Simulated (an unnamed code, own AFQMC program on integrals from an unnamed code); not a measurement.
# BH2O (doublet): AFQMC on the coupled-cluster ladder at scale of all distances = 1.994, cc-pVDZ, part 2 of 2

unnamed code, Gaussian basis, and an in-house AFQMC program on its integrals; all values are calculated; cc-pVDZ, frozen cores. The steps go on from the part before.

## Step 8: CCSD(T) on UHF

The input, in.yaml:

```yaml
crystal:
  periodic: [false, false, false]
  atoms:
    - {symbol: B, position_ang: [0.000000, 0.000000, 1.333804]}
    - {symbol: O, position_ang: [0.000000, 0.000000, -1.220859]}
    - {symbol: H, position_ang: [0.000000, 2.094240, 2.536493]}
    - {symbol: H, position_ang: [0.000000, -2.094240, 2.536493]}
basis:
  gaussian: {orbitals: cc-pVDZ}
magnetization: {spin_polarized: true, initial_magnetization: 1}
correlation: {method: ccsd_t, electrons: outside_noble_gas, hamiltonian_folder: ham}
```

Launch:

```
$ dft run in.yaml --threads 1 --pin off --events-out ev --progress --plain --max-ram 1382MiB
```

The log of the run (excerpt; [...] marks lines left out):

```text
Functional definition: HF
  name "HF"
  cite "Fock, Z. Phys. 61, 126 (1930) doi:10.1007/BF01340294"
  parent pbe
[...]
344 factors; integrals over basis functions are off by at most 1.4e-3 eV
[...]
mean field -2730.09655148 eV, -100.3291977410 hartree, gradient 1.0e-6 eV, S^2 2.572362; 53 other end points of the search recorded, 0 dependent functions left out
determinant -2730.09655148 eV, -100.3291977410 hartree, with singles and doubles -2735.39794216 eV, -100.5240202551 hartree
determinant -2730.08067575 eV, -100.3286143185 hartree, with singles and doubles -2735.39555184 eV, -100.5239324123 hartree
determinant -2730.07749419 eV, -100.3284973985 hartree, with singles and doubles -2735.38642794 eV, -100.5235971153 hartree
determinant -2730.06791103 eV, -100.3281452239 hartree, with singles and doubles -2735.37872938 eV, -100.5233141985 hartree
[...]
determinant -2728.16590173 eV, -100.2582476714 hartree, with singles and doubles -2735.18596085 eV, -100.5162300857 hartree
determinant -2728.15253977 eV, -100.2577566284 hartree, with singles and doubles -2735.17042147 eV, -100.5156590240 hartree
2 core orbitals not correlated: weight in the atoms' cores, before any rotation towards them, 1.000 or more for the frozen orbitals, at most 0.000 for the correlated occupied ones
reference -2730.09655148 eV, -100.3291977410 hartree; 6, 5 occupied and 30, 31 virtual orbitals, 344 factors
second order -3.94695124 eV of doubles, -0.00000000 eV of singles
cycle   1  -5.46739053 eV  change   -3.2e-6 eV  update   4.3e-6
[...]
cycle   5  -5.46741094 eV  change   -2.2e-6 eV  update   1.2e-6
perturbative correction -0.17594572 eV, -0.0064658859 hartree
WARN: the results are in doubt because among natural orbitals full CI differs from the method by -0.153 eV
Total energy: -2735.73990814 eV, -100.5365872730 hartree
In doubt: among natural orbitals full CI differs from the method by -0.153 eV
```

It took 12 s on 1 thread of Intel Xeon 6975P-C (Granite Rapids), shared host.

From the report: ⟨S²⟩ of the determinant 2.572 (pure doublet: 0.75); correlation -5.6434 eV; T1 0.073; largest double amplitude 0.14. The determinant is far from a pure spin state, so its energy mixes those of several spin states (harmless only where they are near-degenerate, as at dissociation). Mind the lines of doubt at the end of the log.

This run also writes the integrals to the folder ham.

## Step 9: CCSDT(Q) on UHF

in.yaml: that of step 8 with these lines changed.

```diff
@@ -10,2 +10,2 @@
 magnetization: {spin_polarized: true, initial_magnetization: 1}
-correlation: {method: ccsd_t, electrons: outside_noble_gas, hamiltonian_folder: ham}
+correlation: {method: ccsdt_q, electrons: outside_noble_gas}
```

Launched as before.

The log of the run (excerpt; [...] marks lines left out):

```text
Functional definition: HF
  name "HF"
  cite "Fock, Z. Phys. 61, 126 (1930) doi:10.1007/BF01340294"
  parent pbe
[...]
631 factors; integrals over basis functions are off by at most 1.7e-7 eV
[...]
mean field -2730.09663251 eV, -100.3292007189 hartree, gradient 9.6e-9 eV, S^2 2.572366; 52 other end points of the search recorded, 0 dependent functions left out
determinant -2730.09663251 eV, -100.3292007189 hartree, with singles and doubles -2735.39801631 eV, -100.5240229799 hartree
determinant -2730.08074942 eV, -100.3286170261 hartree, with singles and doubles -2735.39561857 eV, -100.5239348649 hartree
determinant -2730.07757039 eV, -100.3285001988 hartree, with singles and doubles -2735.38649587 eV, -100.5235996118 hartree
determinant -2730.06799199 eV, -100.3281481990 hartree, with singles and doubles -2735.37881274 eV, -100.5233172620 hartree
[...]
determinant -2729.60840009 eV, -100.3112585085 hartree, with singles and doubles -2735.00125427 eV, -100.5094422439 hartree
determinant -2728.16595858 eV, -100.2582497604 hartree, with singles and doubles -2735.18603334 eV, -100.5162327494 hartree
determinant -2728.15259434 eV, -100.2577586337 hartree, with singles and doubles -2735.17049593 eV, -100.5156617603 hartree
2 core orbitals not correlated: weight in the atoms' cores, before any rotation towards them, 1.000 or more for the frozen orbitals, at most 0.000 for the correlated occupied ones
reference -2730.09663251 eV, -100.3292007189 hartree; 6, 5 occupied and 30, 31 virtual orbitals, 631 factors
second order -3.94697074 eV of doubles, -0.00000000 eV of singles
cycle   1  -4.64012549 eV  change   -6.9e-1 eV  update   8.1e-2
[...]
cycle  10  -5.85381741 eV  change   -8.5e-7 eV  update   6.3e-7
perturbative correction -0.07258380 eV, -0.0026674054 hartree
Total energy: -2736.02303372 eV, -100.5469919461 hartree
```

It took 44 s on 1 thread of Intel Xeon 6975P-C (Granite Rapids), shared host; peak memory 0.38 GiB.

From the report: ⟨S²⟩ of the determinant 2.572 (pure doublet: 0.75); correlation -5.9264 eV; T1 0.112; largest double amplitude 0.33. The determinant is far from a pure spin state, so its energy mixes those of several spin states (harmless only where they are near-degenerate, as at dissociation).

## Step 10: Phaseless AFQMC, CISD trial on UHF

It reads the integrals that the CCSD(T) run on this determinant wrote.

Launch:

```
$ afqmc ham --method phaseless --trial cisd --walkers 60 --populations 1 --least-time 40 --time-step 0.005 --steps-per-block 50 --equilibration-blocks 40 --max-blocks 300 --target-error 0.0008 --factor-cut 1e-05 --start spin_pure --seed 2544 --release-times 0.24,0.51,0.99,1.62,2.4 --release-step 0.03 --release-every 4 --taylor-order 6
```

The log of the run:

```text
orbitals 36  electrons 6 5  factors 223 of 344
reference energy -100.32919774 Eh
CCSD correlation -0.20092326 Eh in 30 cycles, weight of the determinant in the CISD state 0.6867
energy of the start -100.468672 Eh
 block  time / (1/Eh)  mean weight  energy / Eh
     1     0.250  0.9999  -100.497788
     2     0.500  0.9998  -100.510968
     3     0.750  1.0024  -100.532177
     4     1.000  1.0007  -100.528680
     5     1.250  1.0008  -100.535547
     6     1.500  0.9999  -100.529332
     7     1.750  0.9997  -100.526764
     8     2.000  1.0012  -100.536137
     9     2.250  0.9983  -100.533472
    10     2.500  0.9995  -100.535833
    17     4.250  0.9967  -100.537976
    25     6.250  0.9998  -100.535731
    33     8.250  0.9986  -100.549134
    41    10.250  1.0016  -100.555575
    49    12.250  1.0012  -100.531563
    57    14.250  1.0016  -100.555896
    65    16.250  1.0010  -100.532555
    73    18.250  1.0010  -100.528024
    81    20.250  1.0011  -100.528820
    89    22.250  0.9992  -100.549259
    97    24.250  1.0014  -100.540446
   105    26.250  1.0001  -100.536783
   113    28.250  0.9995  -100.554356
   121    30.250  1.0007  -100.569184
   129    32.250  0.9983  -100.543026
   137    34.250  1.0033  -100.543557
   145    36.250  0.9959  -100.547455
   153    38.250  0.9993  -100.543781
   161    40.250  0.9986  -100.549107
   169    42.250  0.9971  -100.531171
   177    44.250  1.0028  -100.562031
   185    46.250  1.0021  -100.533101
   193    48.250  1.0004  -100.547787
   201    50.250  1.0015  -100.533812
   209    52.250  0.9993  -100.543657
   217    54.250  1.0008  -100.546319
   225    56.250  0.9976  -100.544317
   233    58.250  1.0028  -100.544025
   241    60.250  0.9953  -100.561381
   249    62.250  0.9954  -100.542058
   257    64.250  0.9961  -100.561760
   265    66.250  0.9995  -100.549953
   273    68.250  1.0008  -100.539584
   281    70.250  1.0018  -100.548847
   289    72.250  0.9982  -100.526854
   297    74.250  0.9965  -100.566134
   305    76.250  1.0049  -100.544972
   313    78.250  1.0023  -100.539610
   321    80.250  1.0026  -100.538832
   329    82.250  1.0008  -100.537513
   337    84.250  1.0017  -100.544486
blocks merged  error / Eh  count
     1  0.000698  300
     2  0.000850  150
     4  0.001026  75
     8  0.001128  37
    16  0.001256  18
    32  0.001506  9
released: time / (1/Eh)  energy / Eh  error  mean overlap
  0.24  -100.544904  0.001379  1.0167
  0.51  -100.543977  0.001923  1.0114
  0.99  -100.546667  0.002242  0.9938
  1.62  -100.548371  0.003645  1.0248
  2.40  -100.553699  0.006017  1.0161
energy -100.544969 +/- 0.001256 Eh
```

Hardware: 1 thread of Intel Xeon 6975P-C (Granite Rapids), shared host.

Energy -2735.9680 ± 0.0342 eV. Caveats: constraint bias not in the error; error above the target; large difference.

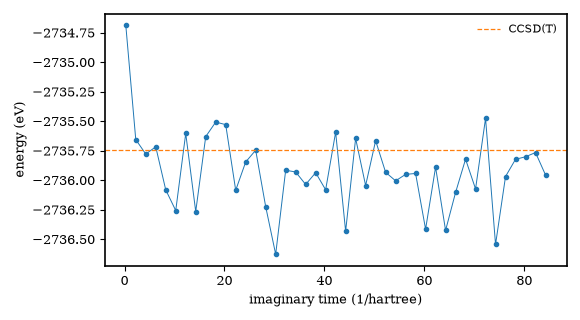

Block energies along the walk.

## Step 11: Phaseless AFQMC, single-determinant trial on UHF

It reads the integrals that the CCSD(T) run on this determinant wrote.

Launch:

```
$ afqmc ham --method phaseless --trial hf --walkers 120 --populations 1 --least-time 40 --time-step 0.005 --steps-per-block 20 --equilibration-blocks 160 --max-blocks 600 --target-error 0.0024000000000000002 --factor-cut 1e-05 --start spin_pure --seed 5562 --taylor-order 6
```

The log of the run:

```text
orbitals 36  electrons 6 5  factors 223 of 344
reference energy -100.32919774 Eh
CCSD correlation -0.20092326 Eh in 30 cycles, weight of the determinant in the CISD state 0.6867
energy of the start -100.343989 Eh
 block  time / (1/Eh)  mean weight  energy / Eh
     1     0.100  1.0035  -100.398002
     2     0.200  1.0019  -100.429221
     3     0.300  1.0027  -100.454343
     4     0.400  1.0012  -100.472294
     5     0.500  1.0018  -100.475469
     6     0.600  0.9989  -100.484122
     7     0.700  0.9998  -100.491866
     8     0.800  0.9974  -100.498124
     9     0.900  0.9999  -100.508419
    10     1.000  1.0007  -100.506921
    15     1.500  0.9999  -100.539210
    29     2.900  1.0011  -100.540210
    43     4.300  1.0006  -100.524928
    57     5.700  1.0000  -100.525254
    71     7.100  0.9995  -100.526640
    85     8.500  0.9994  -100.543957
    99     9.900  0.9988  -100.531932
   113    11.300  0.9992  -100.554115
   127    12.700  1.0018  -100.548450
   141    14.100  1.0005  -100.561396
   155    15.500  0.9988  -100.560586
   169    16.900  0.9999  -100.521205
   183    18.300  0.9877  -100.542474
   197    19.700  1.0019  -100.531564
   211    21.100  1.0015  -100.528900
   225    22.500  1.0027  -100.522362
   239    23.900  0.9997  -100.514078
   253    25.300  1.0006  -100.530585
   267    26.700  0.9992  -100.530645
   281    28.100  1.0010  -100.539453
   295    29.500  1.0018  -100.523668
   309    30.900  0.9999  -100.536952
   323    32.300  0.9990  -100.534303
   337    33.700  1.0022  -100.564327
   351    35.100  1.0001  -100.546071
   365    36.500  1.0005  -100.547244
   379    37.900  1.0017  -100.543808
   393    39.300  1.0016  -100.564453
   407    40.700  0.9991  -100.557715
   421    42.100  1.0004  -100.538105
   435    43.500  1.0041  -100.567542
   449    44.900  1.0016  -100.527160
   463    46.300  0.9996  -100.534177
   477    47.700  1.0028  -100.524410
   491    49.100  1.0008  -100.540906
   505    50.500  1.0020  -100.536150
   519    51.900  0.9986  -100.565128
   533    53.300  0.9993  -100.559319
   547    54.700  0.9997  -100.538380
blocks merged  error / Eh  count
     1  0.000809  400
     2  0.001073  200
     4  0.001386  100
     8  0.001791  50
    16  0.002143  25
    32  0.002733  12
energy -100.541305 +/- 0.002143 Eh
```

Energy -2735.8683 ± 0.0583 eV. Caveats: constraint bias not in the error; large difference. The error still grows with block length (0.0487 to 0.0744 eV), so the bar may be too small.

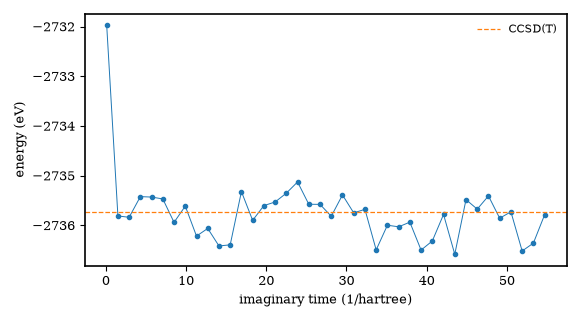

Block energies along the walk.

## Step 12: AFQMC on the ladder

On the UHF determinant, counted from CCSDT(Q) (a yardstick, not exact):

| level | energy (eV) | from CCSDT(Q) (meV) | statistical error (meV) |
| --- | --- | --- | --- |
| HF | -2730.0966 | +5926.5 |  |
| MP2 | -2734.0435 | +1979.5 |  |
| CCSD | -2735.5640 | +459.1 |  |
| CCSD(T) | -2735.7399 | +283.1 |  |
| CCSDT(Q) | -2736.0230 | 0.0 |  |
| Phaseless AFQMC, CISD trial, step 0.005, 60 walkers | -2735.9680 | +55.1 | 34.2 |
| Phaseless AFQMC, single-determinant trial, step 0.005, 120 walkers | -2735.8683 | +154.7 | 58.3 |

The functionals' totals stand on their own zeros and serve differences with other points: PBE -2739.317 eV; r2SCAN -2741.197 eV; PBE0 -2739.189 eV; B3LYP -2742.756 eV; wB97M-V -2740.983 eV; B2PLYP -2739.715 eV.

## Step 13: What came out

What follows sums up all 2 parts.

| quantity | value |
| --- | --- |
| CCSD(T) on UHF from CCSDT(Q) | +283.1 meV |
| Phaseless AFQMC, CISD trial on UHF from CCSDT(Q) | +55.1 ± 34.2 meV |
| Phaseless AFQMC, single-determinant trial on UHF from CCSDT(Q) | +154.7 ± 58.3 meV |

On UHF the phaseless walk with the CISD trial lies +55.1 meV from CCSDT(Q), within three error bars. Error bars are statistical and leave out the constraint, the time step and what remains of the start.
